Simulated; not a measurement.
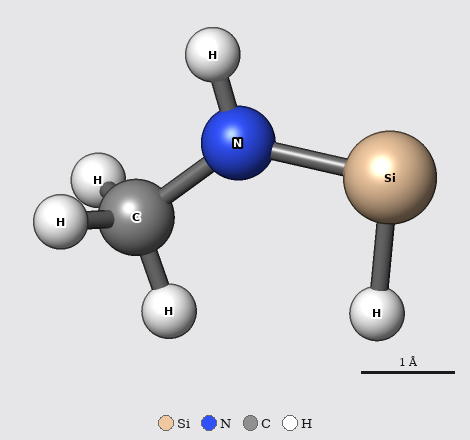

Figure 1. The structure (ball-and-stick view, seen at a tilt).

# Single-point calculation of CH5NSi

CH5NSi, computed with RKS wB97X-V/def2-TZVPP.

The geometry comes from this level: PBE0-D4/def2-TZVP.

## Input file
```yaml
crystal:
  periodic: [false, false, false]
  atoms:
    - {symbol: Si, position_ang: [-1.079044, -0.858457, 0.813706]}
    - {symbol: N, position_ang: [-0.173577, 0.583128, 0.923115]}
    - {symbol: C, position_ang: [0.113208, 1.465350, 2.035322]}
    - {symbol: H, position_ang: [0.252901, 0.901810, 0.062870]}
    - {symbol: H, position_ang: [-1.462044, -0.862811, 2.299766]}
    - {symbol: H, position_ang: [1.189210, 1.534928, 2.225683]}
    - {symbol: H, position_ang: [-0.264276, 2.476890, 1.853262]}
    - {symbol: H, position_ang: [-0.370226, 1.073052, 2.929864]}
basis:
  gaussian: {orbitals: def2-TZVPP}
hamiltonian: {xc: {name: wB97X-V}}
```

Run on 4 threads of Intel Xeon @ 2.50GHz, 180 GiB of memory available, shared host.

Run as:
```bash
dft run in.yaml --threads 4 --pin off --events-out ev --progress --plain --max-ram 9574MiB
```

## Output
```
Functional definition: wB97X-V
  name "wB97X-V"
  cite "Mardirossian & Head-Gordon, Phys. Chem. Chem. Phys. 16, 9904 (2014) doi:10.1039/C3CP54374A"
  cite "Becke, J. Chem. Phys. 107, 8554 (1997) doi:10.1063/1.475007"
  cite "Vydrov & Van Voorhis, J. Chem. Phys. 133, 244103 (2010) doi:10.1063/1.3521275"
  parameter omega = 0.3/bohr
  parameter cx = 0.167
  parameter cx1 = 0.603
  parameter cx2 = 1.194
  parameter css0 = 0.556
  parameter css1 = -0.257
  parameter cos0 = 1.219
  parameter cos1 = -1.850
  parameter b = 6.0
  parameter c = 0.01
  exchange = spin_sum(e_x_unif_sr(omega)*poly(b97_u_x, 1 - cx, cx1, cx2)) + cx*exact_x_sr(omega) + exact_x_lr(omega)
  correlation = spin_sum(e_c_pw_same_spin*poly(b97_u_same, css0, css1))
      + integral(e_c_pw_opposite_spin*poly(b97_u_opposite, cos0, cos1)) + vv10(b, c)
921 factors; their error is unknown
226 factors; integrals over basis functions are off by at most 1.2e-5 eV
mean field evaluation 1: about -10480.1757 eV, gradient 4.6e1 eV
mean field evaluation 2: about -10479.2546 eV, gradient 5.1e1 eV
mean field evaluation 4: about -10484.5532 eV, gradient 1.7e0 eV
mean field evaluation 8: about -10484.5681 eV, gradient 5.3e-2 eV
mean field evaluation 16: about -10484.5681 eV, gradient 1.1e-5 eV
mean field -10484.56812811 eV, -385.3007720125 hartree, gradient 1.1e-5 eV, S^2 0.000000; 0 other end points of the search recorded, 0 dependent functions left out
reference -10484.56812631 eV, -385.3007719465 hartree; 16, 16 occupied and 158, 158 virtual orbitals, 921 factors
Total energy: -10484.56812631 eV, -385.3007719465 hartree
```

## Key numbers

| quantity | value |
| --- | --- |
| outcome | converged |
| total energy | −10484.5681 eV |
| SCF solution under orbital rotations | stable |
| wall time | 5.5 s (CPU time 18 s) |
| peak memory | 0.62 GiB |
